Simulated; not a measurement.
# Neighbours in BePd, shell by shell

BePd, cubic, space group Pm3̄m (No. 221), a = 2.773 Å. Cell and atoms were relaxed with LDA.

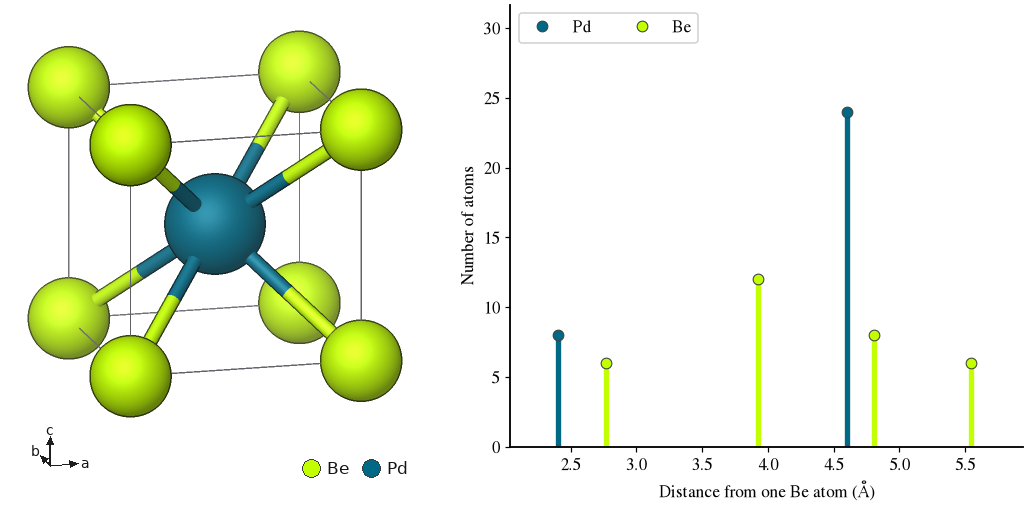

Counting outward from one Be, the atoms come in shells: 8 Pd at 2.40 Å, 6 Be at 2.77 Å, 12 Be at 3.92 Å and 24 Pd at 4.60 Å. A pair distribution function has its peaks at these distances, each broadened by the atoms' motion. The nearest other Be atoms lie 2.77 Å away, 1.15 times as far as the first shell.

| distance (Å) | element | atoms |
| --- | --- | --- |
| 2.401 | Pd | 8 |
| 2.773 | Be | 6 |
| 3.921 | Be | 12 |
| 4.598 | Pd | 24 |
| 4.803 | Be | 8 |
| 5.546 | Be | 6 |

Cost of the run (cell relaxation, LDA, BePd, 2 atoms, k-mesh 12×12×12, cutoff 420 eV): 2.1 s of wall time on 4 threads of Arm Neoverse V2, shared host.
